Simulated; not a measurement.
# Field-gradient calculation, with input and output: HfN

System: HfN (Fm-3m, 2 atoms in the cell).
Method: DFT, PBE, plane waves, PAW, no spin polarisation.

Some settings of this run were made unusual or wrong on purpose. Figures and captions count atoms from 1; the log counts them from 0 in places.

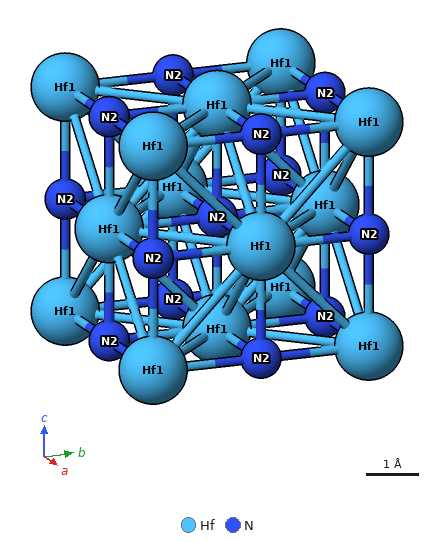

Fig. 1: The structure as given in the input (ball-and-stick view of the cell 4 times as large as that of the calculation, set on its symmetry axes, seen slightly off an axis; atoms are numbered from 1 in the order of the input). Near neighbours in the crystal (not all of them lie inside the picture): Hf has 12 Hf at 3.19 Å and 6 N at 2.26 Å; N has 6 Hf at 2.26 Å.

### Input
```yaml
crystal:
  lattice:
    - [0.0, 2.256, 2.256]
    - [2.256, 0.0, 2.256]
    - [2.256, 2.256, 0.0]
  atoms:
    - { symbol: Hf, position: [0.0, 0.0, 0.0] }
    - { symbol: "N", position: [0.5, 0.5, 0.5] }
kpoints:
  mp_grid: { grid: [11, 11, 11] }
scf:
  occupations: { method: fermi_dirac, width: 0.05 }
  mixing: { algorithm: broyden, beta: 0.95, ndim: 1, preconditioner: none }
  max_iter: 100
hamiltonian:
  xc: pbe
  pseudopotentials: { kind: paw, frozen_core: stored }
output:
  forces: true
  stress: true
  populations: true
  efg: { quadrupole_moments_barn: { Hf: 3.365, "N": 0.02044 } }
```

Command:
```bash
dft run input.yaml --threads 1 --pin off --max-ram 3072MiB --backend cpu --events-out ev --progress --plain --runs-dir out
```

### Log
```
Hf: output.efg is read without spin–orbit coupling, which moves field gradients at and beside such atoms by some per cent and up to a factor of two; PAW files take it under magnetization.noncollinear and magnetization.spin_orbit
Engine: dft, x86_64-unknown-linux-gnu
Pseudopotentials: kind: paw
Pseudopotential: Hf, paw, valence charge 26, recommended cutoff 420 eV (normal), Hf.paw
Pseudopotential: N, paw, valence charge 5, recommended cutoff 420 eV (normal), N.paw
Functional definition: PBE
  parameter kappa = 0.804
  parameter beta = 0.06672455060314922
  exchange = pbe_x(kappa = kappa, mu = beta*pi^2/3)
  correlation = pbe_c(beta = beta)
Crystal: 2 atoms, lattice volume = 22.964 Å³
Basis set: ecut = 420 eV, 459 PW (Γ), exchange–correlation on 48×48×48 points (8 copies of the dense FFT grid, shifted against one another)
Bands: 20, of which v1, the nominal top of the filled ones, is band 16 counted from 1 (15 counted from 0)
Symmetry: 48 space group operations
Space group: Fm-3m (ITA 225), of the structure as read, at distance tolerance 2.8e-5 Å
k-points: 56 of 1331
Non-local potential: Hf, projectors of the file, l = 0: 3, l = 1: 2, l = 2: 2, l = 3: 3
Non-local potential: N, projectors of the file, l = 0: 2, l = 1: 2, l = 2: 1
PAW form: soft (Blöchl's): semilocal exchange-correlation on the pseudo side does not see the compensation charge
PAW one-centre angular grid: Hf, 590 points (default); XC on 64 Gauss nodes
PAW one-centre angular grid: N, 110 points (default); XC on 64 Gauss nodes
Initial density: superposition of atomic densities (neutral atoms: chi_scale 0, normalization atom), corrected by the library's trained network
Initial wavefunctions: pseudopotential atomic-orbital guess
Functional: x = pbe(κ = 0.804, μ = 0.2195149727645171), c = pbe(β = 0.06672455060314922)
SCF iter   1: F=—  HF=-16108.676711 eV  |F-HF|=—  |Δ(HF+E_count)|=         —  Δρ=5.63e-3  dr2=8.85e-3  ethr=1.77e-3  ⟨swp⟩=5.1  Hψ=4771  notcnv=0
SCF iter   2: F=—  HF=-16108.686949 eV  |F-HF|=—  |Δ(HF+E_count)|=   1.02e-2  Δρ=1.41e-2  dr2=5.08e-2  ethr=2.86e-5  ⟨swp⟩=2.0  Hψ=2472  notcnv=0  defer=9  κ⁻¹=1.0e0(r=1)
SCF iter   3: F=—  HF=-16108.674251 eV  |F-HF|=—  |Δ(HF+E_count)|=   1.27e-2  Δρ=1.40e-4  dr2=2.76e-6  ethr=2.86e-5  ⟨swp⟩=2.1  Hψ=2002  notcnv=0  defer=9  κ⁻¹=1.0e0(r=1)
SCF iter   4: F=—  HF=-16108.674279 eV  |F-HF|=—  |Δ(HF+E_count)|=   2.79e-5  Δρ=2.24e-4  dr2=8.66e-6  ethr=3.23e-10  ⟨swp⟩=10.4  Hψ=7949  notcnv=0  κ⁻¹=1.0e0(r=1)
SCF iter   5: F=—  HF=-16108.674382 eV  |F-HF|=—  |Δ(HF+E_count)|=   1.03e-4  Δρ=5.12e-4  dr2=4.26e-5  ethr=8.90e-9  ⟨swp⟩=3.0  Hψ=2514  notcnv=0  κ⁻¹=1.0e0(r=1)
SCF iter   6: F=—  HF=-16108.674253 eV  |F-HF|=—  |Δ(HF+E_count)|=   1.29e-4  Δρ=1.82e-4  dr2=8.16e-6  ethr=8.90e-9  ⟨swp⟩=3.3  Hψ=2814  notcnv=0  κ⁻¹=1.0e0(r=1)
SCF iter   7: F=—  HF=-16108.674260 eV  |F-HF|=—  |Δ(HF+E_count)|=   6.72e-6  Δρ=2.29e-4  dr2=8.90e-6  ethr=8.90e-9  ⟨swp⟩=2.2  Hψ=2010  notcnv=0  κ⁻¹=1.0e0(r=1)
SCF iter   8: F=—  HF=-16108.674262 eV  |F-HF|=—  |Δ(HF+E_count)|=   2.76e-6  Δρ=2.25e-4  dr2=1.03e-5  ethr=8.90e-9  ⟨swp⟩=3.1  Hψ=2397  notcnv=0  κ⁻¹=1.0e0(r=1)
SCF iter   9: F=—  HF=-16108.674255 eV  |F-HF|=—  |Δ(HF+E_count)|=   7.40e-6  Δρ=3.06e-4  dr2=2.34e-5  ethr=8.90e-9  ⟨swp⟩=3.2  Hψ=2439  notcnv=0  κ⁻¹=1.0e0(r=1)
SCF iter  10: F=—  HF=-16108.674260 eV  |F-HF|=—  |Δ(HF+E_count)|=   4.49e-6  Δρ=1.91e-4  dr2=5.57e-6  ethr=8.90e-9  ⟨swp⟩=3.2  Hψ=2261  notcnv=0  κ⁻¹=1.0e0(r=1)
SCF iter  11: F=—  HF=-16108.674269 eV  |F-HF|=—  |Δ(HF+E_count)|=   9.10e-6  Δρ=2.91e-4  dr2=1.83e-5  ethr=8.90e-9  ⟨swp⟩=3.6  Hψ=2804  notcnv=0  κ⁻¹=1.0e0(r=1)
SCF iter  12: F=—  HF=-16108.674252 eV  |F-HF|=—  |Δ(HF+E_count)|=   1.65e-5  Δρ=1.82e-4  dr2=7.05e-6  ethr=8.90e-9  ⟨swp⟩=3.2  Hψ=2277  notcnv=0  κ⁻¹=1.0e0(r=1)
SCF iter  13: F=—  HF=-16108.674261 eV  |F-HF|=—  |Δ(HF+E_count)|=   8.63e-6  Δρ=2.02e-4  dr2=6.26e-6  ethr=8.90e-9  ⟨swp⟩=3.0  Hψ=2277  notcnv=0  κ⁻¹=1.0e0(r=1)
SCF iter  14: F=—  HF=-16108.674255 eV  |F-HF|=—  |Δ(HF+E_count)|=   5.42e-6  Δρ=2.09e-4  dr2=1.09e-5  ethr=8.90e-9  ⟨swp⟩=3.0  Hψ=2303  notcnv=0  κ⁻¹=1.0e0(r=1)
SCF iter  15: F=—  HF=-16108.674254 eV  |F-HF|=—  |Δ(HF+E_count)|=   1.08e-6  Δρ=2.13e-4  dr2=9.03e-6  ethr=8.90e-9  ⟨swp⟩=2.1  Hψ=1807  notcnv=0  κ⁻¹=1.0e0(r=1)
SCF iter  16: F=—  HF=-16108.674259 eV  |F-HF|=—  |Δ(HF+E_count)|=   4.21e-6  Δρ=1.78e-4  dr2=5.61e-6  ethr=8.90e-9  ⟨swp⟩=3.0  Hψ=2285  notcnv=0  κ⁻¹=1.0e0(r=1)
SCF iter  17: F=—  HF=-16108.674258 eV  |F-HF|=—  |Δ(HF+E_count)|=   9.54e-7  Δρ=2.82e-4  dr2=2.04e-5  ethr=8.90e-9  ⟨swp⟩=3.1  Hψ=2362  notcnv=0  κ⁻¹=1.0e0(r=1)
SCF iter  18: F=—  HF=-16108.674254 eV  |F-HF|=—  |Δ(HF+E_count)|=   3.19e-6  Δρ=1.53e-4  dr2=3.73e-6  ethr=8.90e-9  ⟨swp⟩=2.0  Hψ=1950  notcnv=0  κ⁻¹=1.0e0(r=1)
SCF iter  19: F=—  HF=-16108.674261 eV  |F-HF|=—  |Δ(HF+E_count)|=   6.84e-6  Δρ=2.04e-4  dr2=7.57e-6  ethr=8.90e-9  ⟨swp⟩=3.0  Hψ=2317  notcnv=0  κ⁻¹=1.0e0(r=1)
SCF iter  20: F=—  HF=-16108.674251 eV  |F-HF|=—  |Δ(HF+E_count)|=   1.03e-5  Δρ=1.65e-4  dr2=6.73e-6  ethr=8.90e-9  ⟨swp⟩=3.0  Hψ=2208  notcnv=0  κ⁻¹=1.0e0(r=1)
SCF iter  21: F=—  HF=-16108.674255 eV  |F-HF|=—  |Δ(HF+E_count)|=   4.55e-6  Δρ=1.65e-4  dr2=4.29e-6  ethr=8.90e-9  ⟨swp⟩=2.6  Hψ=2051  notcnv=0  κ⁻¹=1.0e0(r=1)
SCF iter  22: F=—  HF=-16108.674255 eV  |F-HF|=—  |Δ(HF+E_count)|=   4.21e-8  Δρ=1.68e-4  dr2=6.24e-6  ethr=8.90e-9  ⟨swp⟩=3.0  Hψ=2297  notcnv=0  κ⁻¹=1.0e0(r=1)
SCF iter  23: F=—  HF=-16108.674252 eV  |F-HF|=—  |Δ(HF+E_count)|=   3.55e-6  Δρ=2.02e-4  dr2=9.70e-6  ethr=8.90e-9  ⟨swp⟩=2.3  Hψ=2017  notcnv=0  κ⁻¹=1.0e0(r=1)
SCF iter  24: F=—  HF=-16108.674255 eV  |F-HF|=—  |Δ(HF+E_count)|=   3.04e-6  Δρ=1.38e-4  dr2=2.99e-6  ethr=8.90e-9  ⟨swp⟩=2.9  Hψ=2120  notcnv=0  κ⁻¹=1.0e0(r=1)
SCF iter  25: F=—  HF=-16108.674258 eV  |F-HF|=—  |Δ(HF+E_count)|=   3.44e-6  Δρ=2.20e-4  dr2=1.14e-5  ethr=8.90e-9  ⟨swp⟩=3.0  Hψ=2295  notcnv=0  κ⁻¹=1.0e0(r=1)
SCF iter  26: F=—  HF=-16108.674251 eV  |F-HF|=—  |Δ(HF+E_count)|=   7.06e-6  Δρ=1.25e-4  dr2=3.00e-6  ethr=8.90e-9  ⟨swp⟩=2.0  Hψ=1993  notcnv=0  κ⁻¹=1.0e0(r=1)
SCF iter  27: F=—  HF=-16108.674256 eV  |F-HF|=—  |Δ(HF+E_count)|=   4.48e-6  Δρ=1.48e-4  dr2=3.43e-6  ethr=8.90e-9  ⟨swp⟩=3.0  Hψ=2236  notcnv=0  κ⁻¹=1.0e0(r=1)
SCF iter  28: F=—  HF=-16108.674251 eV  |F-HF|=—  |Δ(HF+E_count)|=   4.30e-6  Δρ=1.46e-4  dr2=5.46e-6  ethr=8.90e-9  ⟨swp⟩=3.0  Hψ=2209  notcnv=0  κ⁻¹=1.0e0(r=1)
SCF iter  29: F=—  HF=-16108.674252 eV  |F-HF|=—  |Δ(HF+E_count)|=   8.94e-7  Δρ=1.42e-4  dr2=3.66e-6  ethr=8.90e-9  ⟨swp⟩=2.0  Hψ=1763  notcnv=0  κ⁻¹=1.0e0(r=1)
SCF iter  30: F=—  HF=-16108.674254 eV  |F-HF|=—  |Δ(HF+E_count)|=   1.55e-6  Δρ=1.29e-4  dr2=3.17e-6  ethr=8.90e-9  ⟨swp⟩=3.0  Hψ=2220  notcnv=0  κ⁻¹=1.0e0(r=1)
SCF iter  31: F=—  HF=-16108.674252 eV  |F-HF|=—  |Δ(HF+E_count)|=   1.87e-6  Δρ=1.91e-4  dr2=9.37e-6  ethr=8.90e-9  ⟨swp⟩=3.0  Hψ=2163  notcnv=0  κ⁻¹=1.0e0(r=1)
SCF iter  32: F=—  HF=-16108.674252 eV  |F-HF|=—  |Δ(HF+E_count)|=   2.72e-7  Δρ=1.08e-4  dr2=1.78e-6  ethr=8.90e-9  ⟨swp⟩=1.9  Hψ=3310  notcnv=0
Mixer restart at iter 32: flushing history
iteration 32: the SCF's residuals had fallen too slowly under its mixing. It goes on by minimising its free energy, and can end on another state than longer mixing would; under `scf.algorithm: density_mixing` no SCF does so, but by `scf.convergence.dm_fallback`
SCF iter  33: F=—  HF=-16108.674256 eV  |F-HF|=—  |Δ(HF+E_count)|=   3.78e-6  Δρ=1.44e-4  dr2=3.42e-6  ethr=5.75e-9  ⟨swp⟩=1.6  Hψ=6018  notcnv=0
SCF iter  34: F=—  HF=-16108.674249 eV  |F-HF|=—  |Δ(HF+E_count)|=   6.75e-6  Δρ=4.24e-5  dr2=4.36e-7  ethr=5.75e-9  ⟨swp⟩=1.2  Hψ=2880  notcnv=0
SCF iter  35: F=-16108.674249 eV  HF=-16108.674249 eV  |F-HF|=6.66e-10  |Δ(HF+E_count)|=   1.10e-7  Δρ=5.87e-7  dr2=5.15e-11  ethr=3.23e-10  ⟨swp⟩=3.1  Hψ=3606  notcnv=0
SCF iter  36: F=-16108.674249 eV  HF=-16108.674249 eV  |F-HF|=6.75e-10  |Δ(HF+E_count)|=  1.82e-12  Δρ=5.88e-7  dr2=5.16e-11  ethr=1.00e-12  ⟨swp⟩=1.8  Hψ=3717  notcnv=0
SCF 1 converged in 36 iterations: F = -16108.674249 eV  dr2 = 5.16e-11
  greatest PAW one-centre occupation: 0.998 electrons in one spin orbital (limit 2), on the Hf atom at site 0 (counted from 0), in its partial waves of l = 0
```

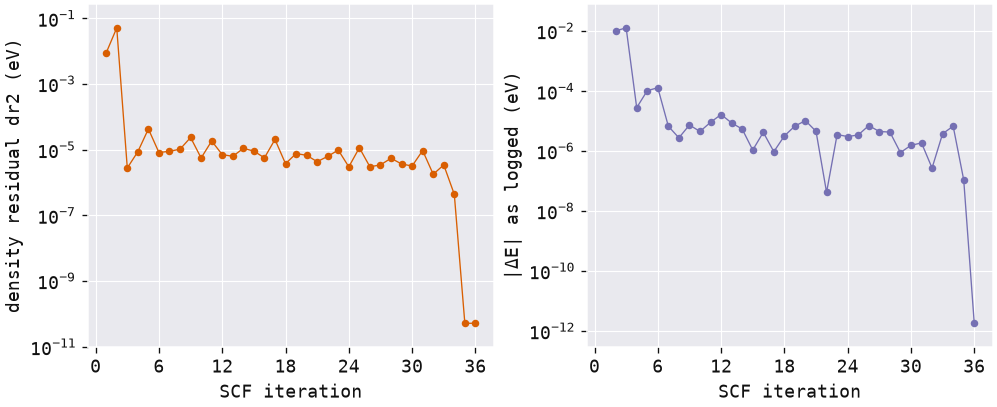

Fig. 2: Convergence of the self-consistent field: density residual dr2 and size of the energy change against the SCF iteration. The residual lingers near 5 × 10⁻⁶ from about step 18 to 31 before it falls again.

```
SCF converged after 36 iterations
Free energy (F): -16108.674249 eV
Harris-Foulkes:  -16108.674249 eV  (|F-HF|=6.75e-10)
Internal energy: -16108.667824 eV  (E = F + TS)
E sigma→0 (E₀):  -16108.671037 eV
Entropy (-TS):   -0.006425 eV (-3.213 meV/atom)
Fermi energy:    23.944248 eV
--- Per-component energies (eV) ---
  E_band       = 185.446025
  E_kinetic    = 557.652108
  E_local      = -4708.115544  (includes V_loc(G=0)·N_el)
  E_nonlocal   = -1198.342638
  E_hartree    = 2237.677408
  E_xc         = -361.946731
  E_vxc        = -345.251778  (∫ρ·V_xc dr)
  E_paw        = -7054.901946  (= ΣΔE_a)
  E_vpaw       = 1404.148953  (= ΣTr[D̂ρ^β])
  E_aug_tail   = 0.000096  (compensation charges beyond the density's cutoff)
  E_ewald      = -5580.690577
  E_smearing   = -0.006425  (= −TS)
  E_closure    = -0.000000  (closes the sum)
  Σ components = -16108.674249   (vs F -16108.674249, Δ=0.00e0)
--- Forces (eV/Å), atoms counted from 1 ---
  atom   1  Hf     0.00000000    -0.00000000    -0.00000000
  atom   2  N      0.00000000    -0.00000000     0.00000000
  max |Σ_I F_I| component: 1.46e-28 eV/Å
--- Stress (GPa, compression-positive) ---
        6.640956       0.000000      -0.000000
        0.000000       6.640956      -0.000000
       -0.000000      -0.000000       6.640956
  P = ⅓ Tr σ = 6.6410 GPa (66.410 kbar)
--- PAW observables at the nuclei: V_zz in 10²¹ V/m², potentials from the cell's mean, atoms counted from 1 ---
  atom   1  Hf V_zz =    -0.000000   η = 0.0000   by run symmetry: forbidden   C_q = -0.0000 MHz
            electrostatic potential = -14186.952249 V   contact ρ = none
  atom   2  N  V_zz =    +0.000000   η = 0.0000   by run symmetry: forbidden   C_q = +0.0000 MHz
            electrostatic potential = -528.333095 V   contact ρ = none
--- Band table (eV; the first three rows and the last of 56) ---
  k-point 0: bands = ["-38.7401", "-7.1426", "-7.1426", "-7.1426", "6.4400", "11.3229", "11.3229", "11.3229", "11.3562", "11.4574", "11.4574", "11.4574", "21.0433", "21.0433", "21.0433", "23.6211", "23.6211", "23.6211", "25.7873", "25.9532"]
  k-point 1: bands = ["-38.7352", "-7.2276", "-7.1496", "-7.1496", "6.6264", "11.3249", "11.3299", "11.3299", "11.3604", "11.4515", "11.4515", "11.4576", "20.2481", "20.5654", "20.5654", "23.8349", "23.8998", "23.8998", "26.3774", "26.5782"]
  k-point 2: bands = ["-38.7219", "-7.4482", "-7.1682", "-7.1682", "7.1331", "11.3360", "11.3494", "11.3494", "11.3727", "11.4363", "11.4363", "11.4583", "18.7418", "19.6416", "19.6416", "24.1765", "24.5966", "24.5966", "27.6622", "28.0313"]
  k-point 55: bands = ["-38.6577", "-7.7331", "-7.7012", "-7.4614", "8.1176", "11.3720", "11.3885", "11.3911", "11.4089", "11.4131", "11.4349", "11.4767", "17.6735", "18.4598", "18.5722", "24.6400", "25.6901", "29.4011", "29.6336", "30.3306"]
--- Löwdin populations: 2 sites ---
  site symbol       q [e]
     0     Hf     25.2785
     1      N      5.6667
  spilling = 0.001770 (of n_electrons = 31.000000)
```

### File populations.tsv
```
# site	symbol	l	j	q
# orbitals = lowdin
# n_electrons = 31.000000
# spilling = 0.001770
0	Hf	0_5S	-	1.949779
0	Hf	0_6S	-	0.436573
0	Hf	1_5P	-	5.981279
0	Hf	2_5D	-	2.917975
0	Hf	3_4F	-	13.992887
1	N	0_2S	-	1.445686
1	N	1_2P	-	4.220964
```

### Outcome

```tsv
quantity	value
outcome	converged
space group (tolerance 0.01 Å)	Fm-3m (225)
electrons treated	31
free energy	−16108.6742 eV
Fermi energy	23.944 eV
pressure	6.64 GPa
field gradient V_zz (10²¹ V/m²)	zero at all sites
largest force (length of the vector), held atoms and coordinates included	under 0.001 eV/Å
hardware	1 thread of AMD EPYC (Zen 4), 64 GiB of memory available, shared host
wall time	5 s
peak memory	0.41 GiB
```

### Remarks

This input holds a deliberate fault: mixing far too strong (`scf.mixing`). The run converged; whether the setting changed the result can't be told without a sound run beside it. The program warns: the field gradients leave out spin–orbit coupling.
